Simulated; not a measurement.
# TiPt (Pm-3m): a soft mode frozen in, part 3 of 3

Aim: this structure of TiPt (Pm-3m) is to be tested for unstable modes, and one is followed downhill.

DFT PBEsol, scalar-relativistic, plane waves, PAW; PAW set soft_1.

So far. Step 5 (Energy along the mode, all amplitudes (two of the runs …): The lowest of the steps tried is at 0.22 Å, 28.5 meV/atom below the parent; the bottom of the well need not coincide with a step. Step 7 (The new phase in its own primitive cell): The largest force component left is 0.22 meV/Å and the pressure is -0.001 GPa, within the tolerances set. The cell now holds 15.11 Å³/atom. The relaxed cell has a, b, c = 4.574, 2.739, 4.823 Å (conventional setting).

### 8. Modes of the new phase, k-mesh 10×16×10

A relaxed structure may still be a saddle point, so its zone-centre modes are computed. No field response is asked, since the mesh shows no gap.

The input, input.yaml:

```yaml
crystal:
  lattice:
    - [4.5744321686, 0.0, 0.0]
    - [0.0, 2.7393611618, 0.0]
    - [0.0, 0.0, 4.8231438671]
  atoms:
    - { symbol: Ti, position: [0.25, 0.5, 0.6962802931] }
    - { symbol: Ti, position: [0.75, 0.5, 0.3037197069] }
    - { symbol: Pt, position: [0.25, 0.0, 0.1870365698] }
    - { symbol: Pt, position: [0.75, 0.0, 0.8129634302] }
kpoints:
  mp_grid: { grid: [10, 16, 10] }
hamiltonian:
  xc: pbesol
  pseudopotentials: { kind: paw, paw: { folder: soft_1 }, xc_functional: pbe }
scf:
  occupations: { method: methfessel_paxton, width: 0.2 }
output:
  eigenvalues: true
phonons:
  method: dfpt
```

On the command line:

```
$ dft run input.yaml --threads 4 --pin off --max-ram 10240MiB --backend cpu --events-out ev --progress --plain --runs-dir out
```

Numbers of over 12 decimals in the logs are rounded to 6 here.

The program printed:

```text
zone centre: on kpoints.mp_grid the ground state, and the responses unless they are solved on pairs of k-points, stand on 324 of the mesh's 1600 k-points, reduced under 4 symmetry operations, with k and −k counted as one. Each operation leaves every solved displacement unchanged or reverses it
[...]
Crystal: 4 atoms, lattice volume = 60.439 Å³
Basis set: ecut = 420 eV, 1167 PW (Γ), exchange–correlation on 64×40×72 points (8 copies of the dense FFT grid, shifted against one another)
Bands: 36, of which v1, the nominal top of the filled ones, is band 30 counted from 1 (29 counted from 0)
Symmetry: 8 space group operations
k-points: 324 of 1600 (irreducible under 4 space group operations, time reversal used)
[...]
SCF iter   1: F=—  HF=-29737.828848 eV  |F-HF|=—  |Δ(HF+E_count)|=         —  Δρ=3.97e-1  dr2=1.90e2  ethr=3.10e-3  ⟨swp⟩=4.6  Hψ=77476  notcnv=0
[...]
SCF iter  12: F=-29722.377726 eV  HF=-29722.377726 eV  |F-HF|=3.64e-12  |Δ(HF+E_count)|=  4.00e-11  S|Δr|=    0.00e0  Δρ=1.15e-7  dr2=8.07e-12  ethr=1.00e-12  ⟨swp⟩=10.1  Hψ=65490  notcnv=0
SCF 1 converged in 12 iterations: F = -29722.377726 eV  dr2 = 8.07e-12
[...]
DFPT response loops at Γ: preconditioner auto → Kerker (q_TF=auto, 2.725 Å⁻¹) (partly filled bands, converged f_vac=0.000); β = 1.00, the filter's whole step (`scf.mixing.beta` (0.50) is not read by the response loops under this deck's `scf.mixing.preconditioner`; to damp them name `kerker` or `kerker_dos`, under which they read `scf.mixing.beta`, and type it under 1.00, their step now; both keys bind the ground state too); Broyden in place of MSR1
SCF converged after 12 iterations
[...]
Free energy (F): -29722.377726 eV
[...]
Internal energy: -29722.378268 eV  (E = F + TS)
E sigma→0 (E₀):  -29722.377861 eV
Entropy (-TS):   0.000542 eV (0.135 meV/atom)
Fermi energy:    19.552908 eV
[...]
--- Band table (eV; the first three rows and the last of 324) ---
  k-point 0: bands = [... 26 lower, 17.3625, 17.4896, 18.5134, 19.3169, 19.3622, 19.5438, 20.2937, 21.4838, ... 8 higher]
  k-point 1: bands = [... 26 lower, 17.3840, 17.4742, 18.5036, 19.2867, 19.3433, 19.5112, 20.2487, 21.7184, ... 8 higher]
  k-point 2: bands = [... 26 lower, 17.4316, 17.4393, 18.4637, 19.2136, 19.3319, 19.4258, 20.1477, 21.7364, ... 8 higher]
  k-point 323: bands = [... 26 lower, 20.0078, 20.0078, 20.2189, 20.2189, 20.7385, 20.7385, 20.8688, 20.8688, ... 8 higher]
--- Phonons (Γ-DFPT): 6 representative perturbations + reference, on 324 of 1600 k-points (Σ response iterations 18) ---
  k mesh reduced under 4 symmetry operations, with k and −k counted as one. Each operation leaves every solved displacement unchanged or reverses it
  ASR residual: 2.636e-5 → 0.000e0 eV/Å²; symmetrization residual: 3.748e-6 eV/Å²
  ASR residual per site (eV/Å²): 1.34e-5 1.34e-5 2.64e-5 2.64e-5
  Γ frequencies (cm⁻¹): 0.00 0.00 0.00 69.98 82.68 104.43 120.34 167.64 182.33 193.51 236.82 256.96
  non-analytic LO–TO correction: not included (Born effective charges unavailable; polar crystals: no LO–TO splitting at Γ)
```

Elapsed: 2.1 min, on 4 threads of Arm Neoverse V2, shared host; peak memory 2.4 GiB; 7.9 min of CPU time.

Numbers from this step:

```
sum-rule residual before enforcement                    : 2.64e-5 eV/Å²
point group                                             : mmm
highest optical mode at the zone centre (no LO-TO term) : 257.0 cm⁻¹
lowest optical zone-centre mode                         : 69.98 cm⁻¹
```

Patterns of degenerate modes are one choice out of their space. The modes at Γ (shares of kinetic energy by element, %):

| mode | frequency (cm⁻¹) | symmetry | Ti % | Pt % |
| --- | --- | --- | --- | --- |
| 1 | 0.0 | acoustic | 20 | 80 |
| 2 | 0.0 | acoustic | 20 | 80 |
| 3 | 0.0 | acoustic | 20 | 80 |
| 4 | 70.0 | B3g | 22 | 78 |
| 5 | 82.7 | B2g | 14 | 86 |
| 6 | 104.4 | B3g | 78 | 22 |
| 7 | 120.3 | Ag | 6 | 94 |
| 8 | 167.6 | B2u | 80 | 20 |
| 9 | 182.3 | B1u | 80 | 20 |
| 10 | 193.5 | B3u | 80 | 20 |
| 11 | 236.8 | Ag | 94 | 6 |
| 12 | 257.0 | B2g | 86 | 14 |

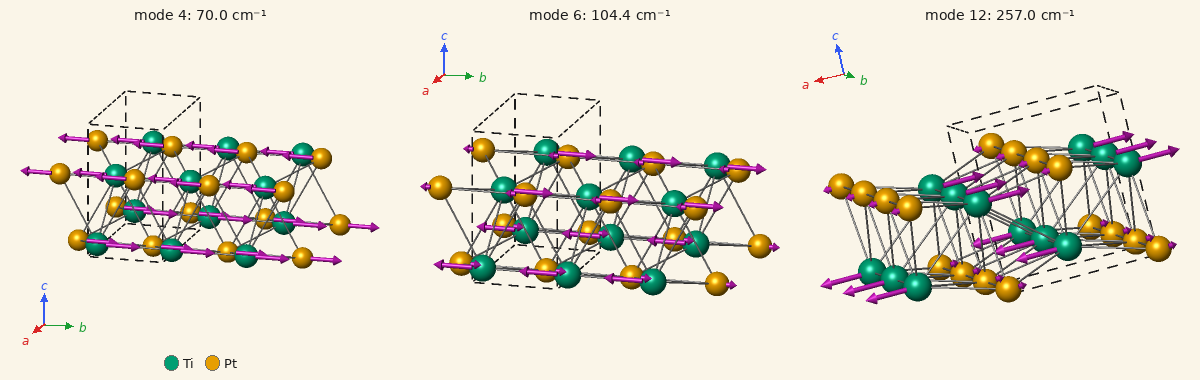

Displacement patterns of modes 4, 6 and 12 at Γ; arrows are exaggerated. 2×3×1 cells are drawn. Some periodic images of atoms are drawn too.

Before it was imposed, the acoustic sum rule was missed by 2.6e-5 eV/Å². Small misses are needed for a sound result but don't prove that mesh and cutoff are converged. The lowest optical mode is real, 70.0 cm⁻¹.

### 9. Summary of results

* unstable mode of the parent: q = (0, -0.5, -0.5), 109i cm⁻¹
* depth at the lowest point sampled: 28.5 meV/atom
* largest atomic shift at that point: 0.22 Å
* space group reached (within 0.01 Å): Pmma
* energy gained over the parent (first relaxation, on the mesh of the frozen mode): 165 meV/atom
* volume per atom, phase reached: 15.1 Å³
* lowest optical zone-centre mode, phase reached: 70.0 cm⁻¹
* highest optical mode at the zone centre (no LO-TO term), phase reached: 257 cm⁻¹

What this shows: Along this mode the structure falls into Pmma, 165 meV/atom below the parent. At the parent's cell the well is 28.45 meV/atom deep on the steps tried, with its lowest point at a shift of 0.22 Å. Relaxing atoms and cell changes the gain by +136.70 meV/atom against the lowest step (energies at zero smearing). Most of the total comes from this relaxation. The new phase has no imaginary mode at the zone centre of its cell; other wavevectors were not checked. Of the 4 patterns followed to their end from this parent, this one reaches the lowest energy. Each path keeps the symmetry of its pattern, so a lower phase may lie along a pattern not tried. With no gap, or one that is small against the smearing, the frequencies hang on the k mesh and the smearing, most of all near Kohn anomalies. Spin-orbit coupling is left out, which can matter for the heavy elements here. The PAW files were made for PBE and serve the other functionals too. A phonon run warned that its eigensolver left some bands unconverged in a pass.

[Logs are printed without paths, hosts, clocks, repeated set-up lines and the standing remarks that a program may print on its own settings, such as how far it seeks lower states.]

[Hosts, paths, dates, database ids (printed as entryN), source tags and the programs' standing remarks are cut or masked in the printed files.]
